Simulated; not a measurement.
System: HfO₂, space group P4_2/nmc (No. 137).

Structure:
```yaml
crystal:
  lattice:
    - [3.57669, 0.00000, 0.00000]
    - [0.00000, 3.57669, 0.00000]
    - [0.00000, 0.00000, 5.20222]
  atoms:
    - { symbol: Hf, position: [0.50000, 0.50000, 0.50000] }
    - { symbol: Hf, position: [0.00000, 0.00000, 0.00000] }
    - { symbol: O, position: [0.00000, 0.50000, 0.69621] }
    - { symbol: O, position: [0.50000, 0.00000, 0.80379] }
    - { symbol: O, position: [0.50000, 0.00000, 0.30379] }
    - { symbol: O, position: [0.00000, 0.50000, 0.19621] }
```

Computed with an electronic-structure code: Born effective charges by linear response at the zone centre, in units of the proton charge, Cartesian axes of the given cell; DFT, r2SCAN, plane waves, PAW. Level: r2SCAN, no spin polarisation.

```tsv
setting	value
periodic directions	3
potentials	PAW
wave cutoff	500 eV
k mesh	6×6×4
```

What does the calculation give for the mean Born effective charge of each atom? The cases: Hf 1; Hf 2; O 1; O 2; O 3; O 4.

Hf 1 and Hf 2 share the largest size, 5.27 e, and the charges add up to 0.00 e. O 1, O 2, O 3 and O 4 are equally anisotropic; for O 1: its diagonal components run from −3.45 to −2.06 e.

```tsv
atom	mean Born effective charge (e)	Born charge xx (e)	Born charge zz (e)
Hf 1	5.27	5.511	4.786
Hf 2	5.27	5.511	4.786
O 1	-2.63	-3.447	-2.393
O 2	-2.63	-3.447	-2.393
O 3	-2.63	-2.064	-2.393
O 4	-2.63	-2.064	-2.393
```

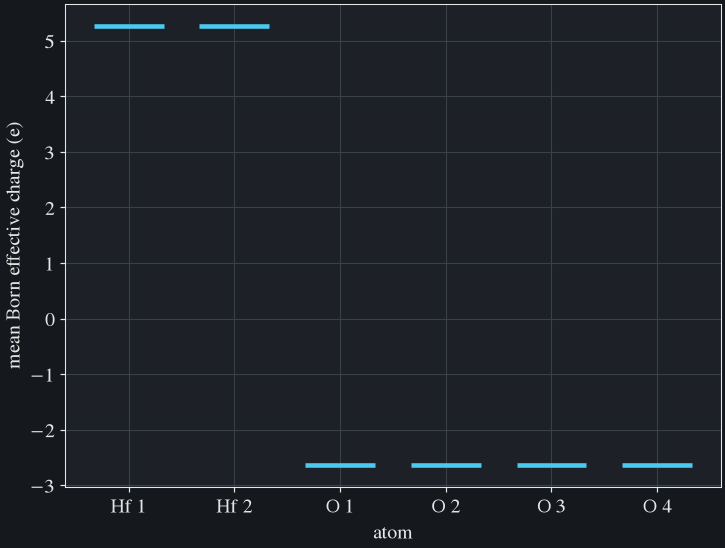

Limits of the calculation: empty bands loosely converged; reference bands not vouched for.

Run time: the run behind this (6 atoms in its input) took 34 s of wall time on one NVIDIA H100 GPU, with 2 threads of AMD EPYC 7R13 (Zen 3). The host was shared, so the time is rough. The program was a development build.
